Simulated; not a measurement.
# Electronic density of states of 1H-MoS₂ monolayer

1H-MoS₂ monolayer, a = 3.153 Å in the plane. A PBE calculation by the program (a plane-wave cutoff of 420 eV and 12 × 12 × 1 k-points). The curves are smoothed (Gaussian, σ = 0.15 eV). Zero is the top of the valence band.

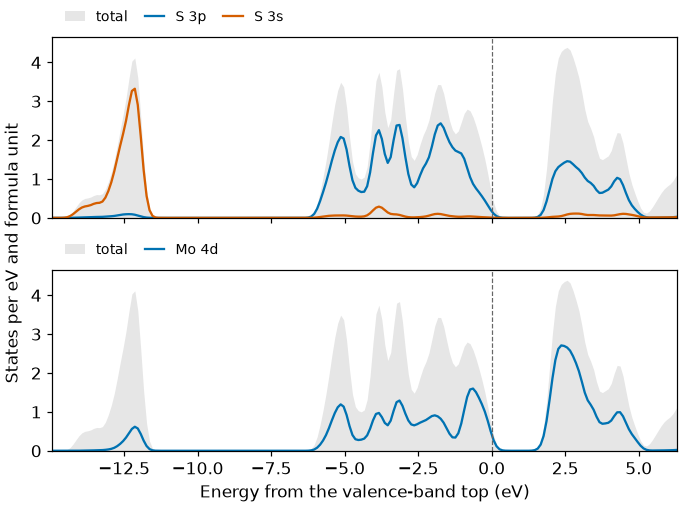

At the top of the valence band, within 1 eV of its edge, the states are mostly Mo 4d (60 %) with S 3p (36 %). Above the gap of 1.8 eV, the first 1.5 eV of empty states are a mix of Mo 4d (60 %) and S 3p (34 %). The tallest filled peak in the plot stands near −12.1 eV and is mainly S 3s (81 %) with Mo 4d (15 %). The filled states in the plot form two groups, 5.7 eV from each other: 14 electrons per formula unit between −6.0 and 0.0 eV (S 3p leads) and 4 electrons per formula unit between −14.3 and −11.7 eV (S 3s leads).

PBE as a rule gives too small a gap.

Measured cost: 4.1 s on 8 threads of Arm Neoverse V2, shared host (SCF, states at listed k-points, fields at the nuclei and DOS, PBE, MoS2, 3 atoms, k-mesh 12×12×1, cutoff 420 eV).
